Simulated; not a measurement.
# Molecular dynamics, with input and output: C3H9ClSi

System: C3H9ClSi.
Method: RKS BLYP/def2-SVP.

The geometry comes from this level: PBE0-D4/def2-TZVP. Figures and captions count atoms from 1; the log counts them from 0 in places.

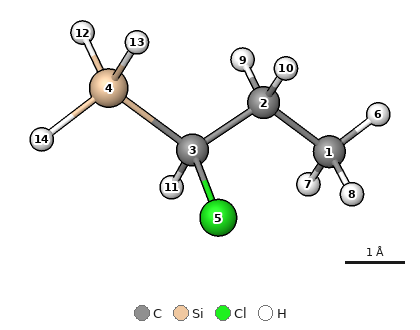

*The structure as given in the input (ball-and-stick view, seen at a tilt; atoms are numbered from 1 in the order of the input).*

Bond lengths as drawn: C–C 1.52 Å, C–Cl 1.80 Å, C–H 1.09 to 1.10 Å, C–Si 1.89 Å and H–Si 1.48 to 1.49 Å.

## Input file
```yaml
crystal:
  periodic: [false, false, false]
  atoms:
    - {symbol: C, position_ang: [-1.091734, 1.694883, 0.499609]}
    - {symbol: C, position_ang: [0.054178, 0.699796, 0.456831]}
    - {symbol: C, position_ang: [-0.217759, -0.526846, -0.395573]}
    - {symbol: Si, position_ang: [1.172030, -1.806227, -0.368576]}
    - {symbol: Cl, position_ang: [-0.456078, -0.076107, -2.126167]}
    - {symbol: H, position_ang: [-0.845369, 2.543708, 1.140695]}
    - {symbol: H, position_ang: [-2.000218, 1.229916, 0.892003]}
    - {symbol: H, position_ang: [-1.314544, 2.077798, -0.497742]}
    - {symbol: H, position_ang: [0.270838, 0.342995, 1.471510]}
    - {symbol: H, position_ang: [0.966418, 1.188418, 0.099753]}
    - {symbol: H, position_ang: [-1.159456, -0.992933, -0.092381]}
    - {symbol: H, position_ang: [1.385681, -2.257798, 1.035023]}
    - {symbol: H, position_ang: [2.416485, -1.175600, -0.875537]}
    - {symbol: H, position_ang: [0.806428, -2.971204, -1.210549]}
basis:
  gaussian: {orbitals: def2-SVP}
hamiltonian: {xc: {name: BLYP}}
md: {timestep: 0.5 fs, n_steps: 50, ensemble: nvt_langevin, temperature: 300, initial_velocities: maxwell_boltzmann, friction: 0.01, seed: 373}
```

Run on 4 threads of Arm Neoverse V2, 23 GiB of memory available, shared host.

Run as:
```bash
dft run in.yaml --threads 4 --pin off --events-out ev --progress --plain --max-ram 10444MiB
```

## Log
```
Functional definition: BLYP
  name "BLYP"
  cite "Becke, Phys. Rev. A 38, 3098 (1988) doi:10.1103/PhysRevA.38.3098"
  cite "Lee, Yang & Parr, Phys. Rev. B 37, 785 (1988) doi:10.1103/PhysRevB.37.785"
  parameter beta = 0.0042
  parameter a = 0.04918
  parameter b = 0.132
  parameter c = 0.2533
  parameter d = 0.349
  exchange = b88_x(beta = beta)
  correlation = lyp_c(a = a, b = b, c = c, d = d)
1387 factors; their error is unknown
mean field evaluation 1: about -23634.7790 eV, gradient 6.7e1 eV
mean field evaluation 2: about -23610.1624 eV, gradient 1.1e2 eV
mean field evaluation 4: about -23646.5180 eV, gradient 8.0e0 eV
mean field evaluation 8: about -23646.6802 eV, gradient 1.5e-1 eV
mean field evaluation 16: about -23646.5949 eV, gradient 3.7e-4 eV
mean field -23646.59492356 eV, -868.9963352031 hartree, gradient 3.5e-5 eV, S^2 0.000000; 0 other end points of the search recorded, 0 dependent functions left out
the calculation of the forces begins
reference -23646.59528664 eV, -868.9963485462 hartree; 29, 29 occupied and 94, 94 virtual orbitals, 1387 factors
md step     0: t =     0.00 fs  T =   278.6 K  F+E_penalty+E_count = -23646.59492356 eV  E_kin = 0.504114 eV  (29 SCF iters)
these checks for a lower state are left out or cut short: starts, cluster_reference, orbital_swaps, neighbouring_geometries, increment
1387 factors; their error is unknown
mean field -23646.59479822 eV, -868.9963305969 hartree, gradient 2.6e-5 eV, S^2 0.000000; 0 other end points of the search recorded, 0 dependent functions left out
the calculation of the forces begins
reference -23646.59516153 eV, -868.9963439483 hartree; 29, 29 occupied and 94, 94 virtual orbitals, 1387 factors
md step     1: t =     0.50 fs  T =   262.8 K  F+E_penalty+E_count = -23646.59479822 eV  E_kin = 0.475570 eV  (29 SCF iters)
[... from here on the SCF iterations and repeated set-up lines of each step are left out, up to the last step ...]
md step     2: t =     1.00 fs  T =   260.5 K  F+E_penalty+E_count = -23646.58475508 eV  E_kin = 0.471439 eV  (30 SCF iters)
md step     3: t =     1.50 fs  T =   257.6 K  F+E_penalty+E_count = -23646.56694119 eV  E_kin = 0.466083 eV  (31 SCF iters)
md step     4: t =     2.00 fs  T =   244.7 K  F+E_penalty+E_count = -23646.54573099 eV  E_kin = 0.442752 eV  (30 SCF iters)
md step     5: t =     2.50 fs  T =   209.8 K  F+E_penalty+E_count = -23646.52372765 eV  E_kin = 0.379694 eV  (31 SCF iters)
md step     6: t =     3.00 fs  T =   182.2 K  F+E_penalty+E_count = -23646.50268678 eV  E_kin = 0.329698 eV  (32 SCF iters)
md step     7: t =     3.50 fs  T =   179.8 K  F+E_penalty+E_count = -23646.48189854 eV  E_kin = 0.325306 eV  (32 SCF iters)
md step     8: t =     4.00 fs  T =   166.1 K  F+E_penalty+E_count = -23646.46042671 eV  E_kin = 0.300660 eV  (31 SCF iters)
md step     9: t =     4.50 fs  T =   157.3 K  F+E_penalty+E_count = -23646.44006097 eV  E_kin = 0.284712 eV  (31 SCF iters)
md step    10: t =     5.00 fs  T =   158.7 K  F+E_penalty+E_count = -23646.41968961 eV  E_kin = 0.287226 eV  (32 SCF iters)
md step    11: t =     5.50 fs  T =   147.2 K  F+E_penalty+E_count = -23646.40140807 eV  E_kin = 0.266392 eV  (32 SCF iters)
md step    12: t =     6.00 fs  T =   130.3 K  F+E_penalty+E_count = -23646.38842665 eV  E_kin = 0.235734 eV  (32 SCF iters)
md step    13: t =     6.50 fs  T =   125.3 K  F+E_penalty+E_count = -23646.38308773 eV  E_kin = 0.226717 eV  (32 SCF iters)
md step    14: t =     7.00 fs  T =   137.7 K  F+E_penalty+E_count = -23646.38695047 eV  E_kin = 0.249110 eV  (31 SCF iters)
md step    15: t =     7.50 fs  T =   138.4 K  F+E_penalty+E_count = -23646.39816656 eV  E_kin = 0.250380 eV  (31 SCF iters)
md step    16: t =     8.00 fs  T =   157.9 K  F+E_penalty+E_count = -23646.41441508 eV  E_kin = 0.285659 eV  (32 SCF iters)
md step    17: t =     8.50 fs  T =   174.5 K  F+E_penalty+E_count = -23646.43229782 eV  E_kin = 0.315834 eV  (32 SCF iters)
md step    18: t =     9.00 fs  T =   196.6 K  F+E_penalty+E_count = -23646.44998375 eV  E_kin = 0.355770 eV  (29 SCF iters)
md step    19: t =     9.50 fs  T =   199.7 K  F+E_penalty+E_count = -23646.46721310 eV  E_kin = 0.361459 eV  (32 SCF iters)
md step    20: t =    10.00 fs  T =   210.8 K  F+E_penalty+E_count = -23646.48264555 eV  E_kin = 0.381516 eV  (31 SCF iters)
md step    21: t =    10.50 fs  T =   216.0 K  F+E_penalty+E_count = -23646.49406574 eV  E_kin = 0.390911 eV  (32 SCF iters)
md step    22: t =    11.00 fs  T =   221.2 K  F+E_penalty+E_count = -23646.50067732 eV  E_kin = 0.400311 eV  (32 SCF iters)
md step    23: t =    11.50 fs  T =   232.9 K  F+E_penalty+E_count = -23646.50379175 eV  E_kin = 0.421441 eV  (32 SCF iters)
md step    24: t =    12.00 fs  T =   227.3 K  F+E_penalty+E_count = -23646.50339343 eV  E_kin = 0.411286 eV  (32 SCF iters)
md step    25: t =    12.50 fs  T =   226.1 K  F+E_penalty+E_count = -23646.50028052 eV  E_kin = 0.409164 eV  (32 SCF iters)
md step    26: t =    13.00 fs  T =   235.5 K  F+E_penalty+E_count = -23646.49754109 eV  E_kin = 0.426115 eV  (33 SCF iters)
md step    27: t =    13.50 fs  T =   228.4 K  F+E_penalty+E_count = -23646.49645429 eV  E_kin = 0.413249 eV  (33 SCF iters)
md step    28: t =    14.00 fs  T =   227.4 K  F+E_penalty+E_count = -23646.49623607 eV  E_kin = 0.411461 eV  (33 SCF iters)
md step    29: t =    14.50 fs  T =   222.4 K  F+E_penalty+E_count = -23646.49705504 eV  E_kin = 0.402394 eV  (32 SCF iters)
md step    30: t =    15.00 fs  T =   214.2 K  F+E_penalty+E_count = -23646.49655532 eV  E_kin = 0.387654 eV  (33 SCF iters)
md step    31: t =    15.50 fs  T =   217.8 K  F+E_penalty+E_count = -23646.49206063 eV  E_kin = 0.394080 eV  (32 SCF iters)
md step    32: t =    16.00 fs  T =   211.8 K  F+E_penalty+E_count = -23646.48357365 eV  E_kin = 0.383299 eV  (32 SCF iters)
md step    33: t =    16.50 fs  T =   196.0 K  F+E_penalty+E_count = -23646.47138642 eV  E_kin = 0.354685 eV  (33 SCF iters)
md step    34: t =    17.00 fs  T =   198.2 K  F+E_penalty+E_count = -23646.45604390 eV  E_kin = 0.358718 eV  (32 SCF iters)
md step    35: t =    17.50 fs  T =   189.1 K  F+E_penalty+E_count = -23646.44016243 eV  E_kin = 0.342170 eV  (33 SCF iters)
md step    36: t =    18.00 fs  T =   193.1 K  F+E_penalty+E_count = -23646.42417513 eV  E_kin = 0.349410 eV  (30 SCF iters)
md step    37: t =    18.50 fs  T =   182.1 K  F+E_penalty+E_count = -23646.40848142 eV  E_kin = 0.329538 eV  (32 SCF iters)
md step    38: t =    19.00 fs  T =   181.0 K  F+E_penalty+E_count = -23646.39560404 eV  E_kin = 0.327533 eV  (33 SCF iters)
md step    39: t =    19.50 fs  T =   170.1 K  F+E_penalty+E_count = -23646.38594547 eV  E_kin = 0.307819 eV  (33 SCF iters)
md step    40: t =    20.00 fs  T =   161.3 K  F+E_penalty+E_count = -23646.37918722 eV  E_kin = 0.291824 eV  (32 SCF iters)
md step    41: t =    20.50 fs  T =   158.4 K  F+E_penalty+E_count = -23646.37610356 eV  E_kin = 0.286685 eV  (33 SCF iters)
md step    42: t =    21.00 fs  T =   160.1 K  F+E_penalty+E_count = -23646.37708659 eV  E_kin = 0.289659 eV  (33 SCF iters)
md step    43: t =    21.50 fs  T =   159.2 K  F+E_penalty+E_count = -23646.37982767 eV  E_kin = 0.288099 eV  (32 SCF iters)
md step    44: t =    22.00 fs  T =   156.6 K  F+E_penalty+E_count = -23646.38086806 eV  E_kin = 0.283405 eV  (32 SCF iters)
md step    45: t =    22.50 fs  T =   145.2 K  F+E_penalty+E_count = -23646.37685495 eV  E_kin = 0.262778 eV  (33 SCF iters)
md step    46: t =    23.00 fs  T =   138.0 K  F+E_penalty+E_count = -23646.37221634 eV  E_kin = 0.249794 eV  (33 SCF iters)
md step    47: t =    23.50 fs  T =   132.0 K  F+E_penalty+E_count = -23646.37106283 eV  E_kin = 0.238962 eV  (31 SCF iters)
md step    48: t =    24.00 fs  T =   138.0 K  F+E_penalty+E_count = -23646.37361437 eV  E_kin = 0.249786 eV  (32 SCF iters)
md step    49: t =    24.50 fs  T =   143.0 K  F+E_penalty+E_count = -23646.37935121 eV  E_kin = 0.258725 eV  (32 SCF iters)
these checks for a lower state are left out or cut short: starts, cluster_reference, orbital_swaps, neighbouring_geometries, increment
1387 factors; their error is unknown
mean field -23646.38572751 eV, -868.9886473902 hartree, gradient 7.9e-6 eV, S^2 0.000000; 0 other end points of the search recorded, 0 dependent functions left out
the calculation of the forces begins
reference -23646.38609724 eV, -868.9886609775 hartree; 29, 29 occupied and 94, 94 virtual orbitals, 1387 factors
1387 factors; their error is unknown
mean field evaluation 416: about -23645.9921 eV, gradient 1.3e1 eV
mean field -23646.38572751 eV, -868.9886473902 hartree, gradient 1.8e-5 eV, S^2 0.000000; 1 other end points of the search recorded, 0 dependent functions left out
the calculation of the forces begins
reference -23646.38609724 eV, -868.9886609775 hartree; 29, 29 occupied and 94, 94 virtual orbitals, 1387 factors
md step    50: t =    25.00 fs  T =   150.2 K  F+E_penalty+E_count = -23646.38572751 eV  E_kin = 0.271757 eV  (30 SCF iters)
```

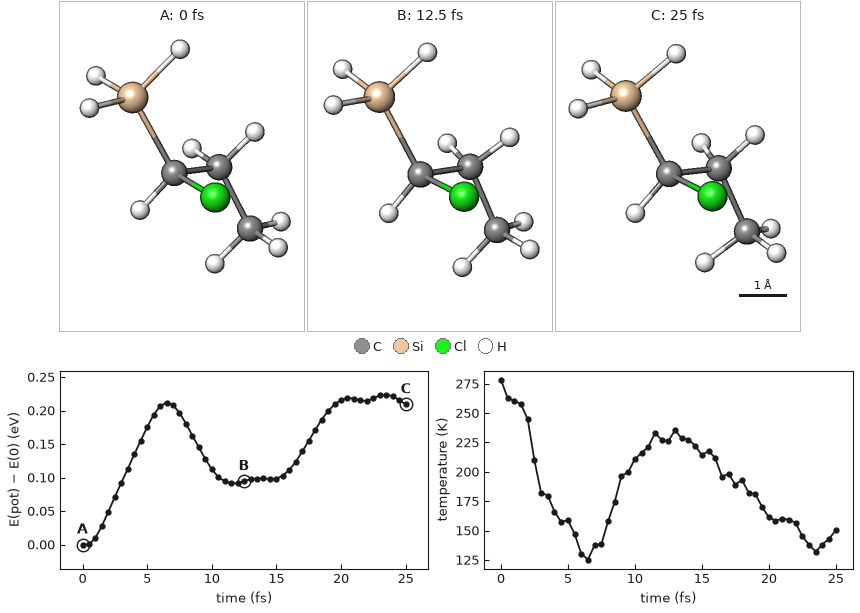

*Frames of the molecular dynamics (ball-and-stick, seen at a tilt) above the curves, on which the letters mark them.*

The trajectory kept here has 51 frames over 25 fs. The temperature starts at 279 K, ranges from 125 to 279 K and averages 182 K over the second half. The potential energy ends 0.209 eV above its first value. After an unweighted best fit of the last frame on the first, the root-mean-square displacement is 0.16 Å, and H6 has moved furthest (0.29 Å).

```
Total energy: -23646.38609724 eV, -868.9886609775 hartree
Atom 0 at    -1.026276     1.854133     0.560876 Å, force    -0.151268    -1.897778    -0.776015 eV/Å
Atom 1 at     0.122580     0.791617     0.359762 Å, force     0.461841     1.582385    -0.315984 eV/Å
Atom 2 at    -0.253309    -0.499308    -0.308835 Å, force     0.205232    -0.840947    -1.101881 eV/Å
Atom 3 at     1.117279    -1.917602    -0.349943 Å, force    -0.669701     0.497632     0.670032 eV/Å
Atom 4 at    -0.452469    -0.090815    -2.166421 Å, force    -0.198887    -0.219865     0.127018 eV/Å
Atom 5 at    -0.846419     2.629667     1.306509 Å, force     0.356380     0.306054     0.245394 eV/Å
Atom 6 at    -1.899007     1.232076     0.884038 Å, force    -0.013903     0.483182     0.115823 eV/Å
Atom 7 at    -1.297446     2.274860    -0.414648 Å, force    -0.116428     0.374382    -0.201757 eV/Å
Atom 8 at     0.537746     0.615272     1.335089 Å, force     0.406783    -0.598470     1.259056 eV/Å
Atom 9 at     1.014392     1.181489    -0.219051 Å, force    -0.608374     0.148537     0.299758 eV/Å
Atom 10 at    -1.247131    -0.911601    -0.045440 Å, force     0.008756     0.108122     0.196587 eV/Å
Atom 11 at     1.450712    -2.313802     1.085851 Å, force     0.046580     0.123121    -0.328500 eV/Å
Atom 12 at     2.271898    -1.319237    -1.056300 Å, force     0.338197    -0.039614    -0.050942 eV/Å
Atom 13 at     0.605902    -3.135883    -1.037841 Å, force    -0.065208    -0.026741    -0.138590 eV/Å
Dipole moment:     0.013900    -0.002416     0.355288 e Å
```

## Trajectory as extended XYZ (Å, eV, eV/Å), 7 of the 51 frames kept, from step=0 to step=50
```
14
Properties=species:S:1:pos:R:3:forces:R:3 step=0 time_fs=0.0 energy=-23646.59492 temperature=278.6
C    -1.0917    1.6949    0.4996    0.0318   0.0743   0.0638
C     0.0542    0.6998    0.4568   -0.1003   0.0189   0.0538
C    -0.2178   -0.5268   -0.3956    0.1917  -0.1537   0.2508
Si    1.1720   -1.8062   -0.3686    0.1840  -0.2445   0.0413
Cl   -0.4561   -0.0761   -2.1262   -0.1854   0.2490  -1.0223
H    -0.8454    2.5437    1.1407    0.0898   0.4569   0.3266
H    -2.0002    1.2299    0.8920   -0.4781  -0.2037   0.2015
H    -1.3145    2.0778   -0.4977   -0.1272   0.1952  -0.4903
H     0.2708    0.3430    1.4715    0.1198  -0.1391   0.5054
H     0.9664    1.1884    0.0998    0.4645   0.2435  -0.1533
H    -1.1595   -0.9929   -0.0924   -0.4387  -0.2541   0.1989
H     1.3857   -2.2578    1.0350    0.0658  -0.1099   0.2442
H     2.4165   -1.1756   -0.8755    0.2253   0.0825  -0.0816
H     0.8064   -2.9712   -1.2105   -0.0431  -0.2153  -0.1388
14
Properties=species:S:1:pos:R:3:forces:R:3 step=8 time_fs=4.0 energy=-23646.46043 temperature=166.1
C    -1.0936    1.7021    0.4975    0.1917   0.2491   0.4995
C     0.0736    0.7269    0.4465    0.7691   0.1452  -0.5729
C    -0.2367   -0.5323   -0.3849    0.1373   0.0380   0.3546
Si    1.1579   -1.8203   -0.3665    1.0462  -0.1436  -0.0200
Cl   -0.4508   -0.0790   -2.1296   -0.1953   0.1563  -0.8864
H    -0.7076    2.4863    1.1765   -0.6795   0.4351   0.0498
H    -2.0198    1.2258    0.9069    0.2192   0.2949  -0.0859
H    -1.2924    2.1416   -0.5052   -0.0641  -0.1036   0.2232
H     0.3950    0.3855    1.4504   -0.2681   0.0100   0.2891
H     0.9861    1.3262    0.0744   -0.7772  -0.9691   0.0052
H    -1.2265   -0.9751   -0.0896    0.4783   0.1594   0.0890
H     1.4416   -2.3081    1.0364   -0.0765   0.1124  -0.0465
H     2.4692   -1.1857   -0.9097   -0.7617  -0.3171   0.2491
H     0.7791   -3.0137   -1.1744   -0.0194  -0.0670  -0.1480
14
Properties=species:S:1:pos:R:3:forces:R:3 step=17 time_fs=8.5 energy=-23646.43230 temperature=174.5
C    -1.0837    1.7152    0.5020    0.8436   1.1083   1.0109
C     0.1014    0.7570    0.4261   -0.6115  -1.5203   0.9551
C    -0.2539   -0.5377   -0.3695    0.9090   0.6141   0.1075
Si    1.1466   -1.8373   -0.3623    0.4584  -0.4935   0.2362
Cl   -0.4515   -0.0788   -2.1387   -0.2534  -0.0326  -0.5231
H    -0.6858    2.4926    1.2241   -0.9046  -0.0203  -0.4303
H    -2.0162    1.2740    0.8957   -0.0465  -0.0690   0.0811
H    -1.2794    2.2028   -0.4770   -0.0162  -0.1328   0.1308
H     0.4783    0.4027    1.4601   -0.6722   0.4824  -0.8156
H     0.9306    1.3364    0.0239    0.6917  -0.1306  -0.5901
H    -1.2359   -0.9294   -0.0430    0.0452  -0.0639   0.0605
H     1.4818   -2.3346    1.0358   -0.1833   0.1889  -0.1361
H     2.4117   -1.2209   -0.9058   -0.2120  -0.0090  -0.0057
H     0.7817   -3.0537   -1.1586   -0.0481   0.0784  -0.0810
14
Properties=species:S:1:pos:R:3:forces:R:3 step=25 time_fs=12.5 energy=-23646.50028 temperature=226.1
C    -1.0615    1.7402    0.5199   -0.0579   0.2576   0.3525
C     0.1181    0.7700    0.4101   -0.8911  -0.2685  -1.2383
C    -0.2608   -0.5346   -0.3528    0.9079   0.5430  -0.0218
Si    1.1413   -1.8576   -0.3581   -0.7808  -0.6051   0.2414
Cl   -0.4500   -0.0800   -2.1490   -0.3265  -0.1953  -0.0953
H    -0.7839    2.5220    1.2315    0.0352   0.5517   0.3173
H    -2.0159    1.3150    0.8953    0.1354  -0.3077  -0.0168
H    -1.2746    2.2348   -0.4339   -0.0835   0.0653  -0.4007
H     0.4638    0.4783    1.3857    0.4064  -0.2427   1.1698
H     0.9402    1.2963   -0.1165    0.1582  -0.2063   0.0898
H    -1.2340   -0.8885    0.0243   -0.1668  -0.2225  -0.1657
H     1.4946   -2.3423    1.0091   -0.0765   0.0637   0.3066
H     2.3222   -1.2403   -0.9138    0.8245   0.4475  -0.4521
H     0.7730   -3.0864   -1.1366   -0.0847   0.1194  -0.0866
14
Properties=species:S:1:pos:R:3:forces:R:3 step=33 time_fs=16.5 energy=-23646.47139 temperature=196.0
C    -1.0401    1.7685    0.5407   -0.8846   1.1459  -0.0760
C     0.1177    0.7789    0.3836    0.6880   0.1451   0.0601
C    -0.2605   -0.5280   -0.3369    0.3393   0.1264  -0.1058
Si    1.1338   -1.8828   -0.3532   -0.0895   0.0258  -0.0523
Cl   -0.4513   -0.0832   -2.1568   -0.3524  -0.2931   0.1205
H    -0.8627    2.6190    1.2594    0.3455  -0.5313  -0.2317
H    -2.0020    1.3131    0.8988    0.4266  -0.1692  -0.1150
H    -1.2896    2.2828   -0.4196    0.0602  -0.3011   0.0877
H     0.4765    0.5255    1.4233    0.1818   0.0349  -0.5399
H     0.9556    1.2260   -0.2581   -0.5388  -0.1767   1.0635
H    -1.2400   -0.8681    0.0547   -0.0492  -0.2517  -0.3240
H     1.4934   -2.3310    1.0396   -0.0602   0.0980   0.0224
H     2.3308   -1.2121   -0.9749   -0.0791  -0.1783   0.0467
H     0.7292   -3.1265   -1.1166    0.0125   0.3253   0.0438
14
Properties=species:S:1:pos:R:3:forces:R:3 step=42 time_fs=21.0 energy=-23646.37709 temperature=160.1
C    -1.0303    1.8167    0.5602   -0.2251  -0.2018  -1.0715
C     0.1229    0.7867    0.3571   -0.7835   0.1075   2.0757
C    -0.2560   -0.5140   -0.3179   -0.2391  -0.6074  -0.5445
Si    1.1252   -1.9054   -0.3512    0.3464   0.8658   0.4154
Cl   -0.4527   -0.0863   -2.1622   -0.2530  -0.2783   0.1365
H    -0.8991    2.6416    1.2811    0.5836  -0.0878   0.1799
H    -1.9335    1.2759    0.8753   -0.3092  -0.1938   0.2263
H    -1.3018    2.2893   -0.4040    0.0039   0.0246  -0.0973
H     0.5068    0.5924    1.4000    0.1121  -0.2617  -0.4767
H     0.9342    1.1306   -0.2444    1.1717   1.0751  -0.4201
H    -1.2587   -0.8883    0.0025    0.2654  -0.0180  -0.1205
H     1.4819   -2.3276    1.0816   -0.0694   0.1869  -0.4363
H     2.3379   -1.2334   -1.0359   -0.5158  -0.4906   0.3605
H     0.6611   -3.1188   -1.0642   -0.0881  -0.1205  -0.2274
14
Properties=species:S:1:pos:R:3:forces:R:3 step=50 time_fs=25.0 energy=-23646.38573 temperature=150.2
C    -1.0263    1.8541    0.5609   -0.1513  -1.8978  -0.7760
C     0.1226    0.7916    0.3598    0.4618   1.5824  -0.3160
C    -0.2533   -0.4993   -0.3088    0.2052  -0.8409  -1.1019
Si    1.1173   -1.9176   -0.3499   -0.6697   0.4976   0.6700
Cl   -0.4525   -0.0908   -2.1664   -0.1989  -0.2199   0.1270
H    -0.8464    2.6297    1.3065    0.3564   0.3061   0.2454
H    -1.8990    1.2321    0.8840   -0.0139   0.4832   0.1158
H    -1.2974    2.2749   -0.4146   -0.1164   0.3744  -0.2018
H     0.5377    0.6153    1.3351    0.4068  -0.5985   1.2591
H     1.0144    1.1815   -0.2191   -0.6084   0.1485   0.2998
H    -1.2471   -0.9116   -0.0454    0.0088   0.1081   0.1966
H     1.4507   -2.3138    1.0859    0.0466   0.1231  -0.3285
H     2.2719   -1.3192   -1.0563    0.3382  -0.0396  -0.0509
H     0.6059   -3.1359   -1.0378   -0.0652  -0.0267  -0.1386
```

## Results in brief

| quantity | value |
| --- | --- |
| outcome | finished |
| mean temperature over the second half | 182 K |
| trajectory | 50 steps, 25 fs |
| ensemble | nvt_langevin |
| temperature in the input | 300 K |
| time step | 0.5 fs |
| potential energy (last step) | −23646.3861 eV |
| SCF solution under orbital rotations (last step) | stable |
| largest force (length of the vector) (last step) | 2.056 eV/Å |
| dipole moment (last step) | 1.71 D |
| wall time | 62 s (CPU time 3.9 min) |
| peak memory | 0.54 GiB |

So short a trajectory is not equilibrated. The logged temperature at the start can lie below the typed one, since it is counted over all degrees of freedom. The temperature stays far from the 300 K of the thermostat over the second half: the run isn't equilibrated.
